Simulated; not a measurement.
# Charge states of V_Ti–H₂ in TiO₂

A Ti vacancy with two hydrogen atoms (V_Ti–H₂) in TiO₂ (I4₁/amd), in a supercell of 96 atoms, by r²SCAN. Formation energies are given with chemical potentials of the pure elements. For Ti that is the Ti-rich limit. Other conditions shift all charge states alike, by an amount that depends on the compounds of H too. Each straight piece belongs to one charge state, whose charge is the slope; dots mark the transition levels.

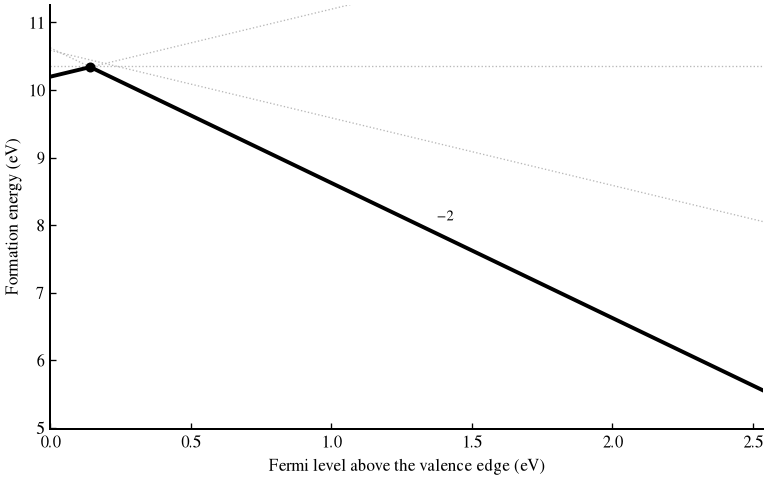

From the valence edge to the conduction edge the lowest charge state goes +1 → −2. The transition level is ε(+1/−2) = 0.14 eV above the valence edge. 0 and −1 are never the lowest state: the defect goes from +1 straight to −2, which is called negative-U behaviour. ε(+1/−2) lies so close to a band edge that a cell of 96 atoms can't tell it from a shallow level.

Charge states from +1 to −2 were run. Charged states carry corrections for the periodic images and the potential's zero, of up to 0.50 eV. The gap is 2.54 eV in r²SCAN, as a rule still less than the measured one. The chemical potential of H is that of the pure element; where a compound with the host's elements holds it more firmly, the true limit is lower, which raises all these energies alike and leaves the levels alone.

Unless a measurement is named, the values are calculated.

Measured cost of this study's runs, whether or not they are used above, on shared hosts:

| run | level | formula | atoms | charge | k-mesh | cutoff | hardware | runs | wall time |
| --- | --- | --- | --- | --- | --- | --- | --- | --- | --- |
| cell relaxation | r2SCAN | TiO2 | 6 | 0 | 10×10×10 | 500 eV | 1 × NVIDIA GB200 with 32 threads of Arm Neoverse V2 | 1 | 3.2 s |
| relaxation of atoms | r2SCAN | TiO2 | 96 | 0 | 1×1×1 | 500 eV | 1 × NVIDIA GB200 with 32 threads of Arm Neoverse V2 | 2 | 2.6 to 5 s each |
| SCF | r2SCAN | TiO2 | 6 | 0 | 10×10×10 | 500 eV | 1 × NVIDIA GB200 with 32 threads of Arm Neoverse V2 | 1 | 1.7 s |
| SCF | r2SCAN | TiO2 | 96 | 0 | 1×1×1 | 500 eV | 1 × NVIDIA GB200 with 32 threads of Arm Neoverse V2 | 1 | 1.8 s |
| relaxation of atoms | r2SCAN | Ti31H2O64 | 97 | -2 to 0 | 1×1×1 | 500 eV | 1 × NVIDIA GB200 with 32 threads of Arm Neoverse V2 | 2 | 12 to 16 s each |
| relaxation of atoms | r2SCAN, spin-polarised | Ti31H2O64 | 97 | -2 to +1 | 1×1×1 | 500 eV | 1 × NVIDIA GB200 with 32 threads of Arm Neoverse V2 | 4 | 17 to 20 s each |
| relaxation of atoms | r2SCAN | TiO2 | 24 | 0 | 2×2×1 | 500 eV | 1 × NVIDIA GB200 with 32 threads of Arm Neoverse V2 | 1 | 2.1 s |
| SCF, from a saved state | r2SCAN | Ti31H2O64 | 97 | -2 to 0 | 2×2×2 | 500 eV | 1 × NVIDIA GB200 with 32 threads of Arm Neoverse V2 | 2 | 4.8 to 5 s each |
| SCF and fields at the nuclei, from a saved state | r2SCAN, spin-polarised | Ti31H2O64 | 97 | -2 to +1 | 2×2×2 | 500 eV | 1 × NVIDIA GB200 with 32 threads of Arm Neoverse V2 | 4 | 11 to 12 s each |
| SCF and bands | r2SCAN | TiO2 | 24 | 0 | 4×4×2 | 500 eV | 1 × NVIDIA GB200 with 32 threads of Arm Neoverse V2 | 1 | 3.5 s |
| place-levels (post-processing) | r2SCAN | Ti31H2O64 | 97 | 0 | – | – | 32 threads of Arm Neoverse V2 | 1 | 0.41 s |

Each time is that of one step. Some steps read the files of earlier runs, which need not all be listed here.
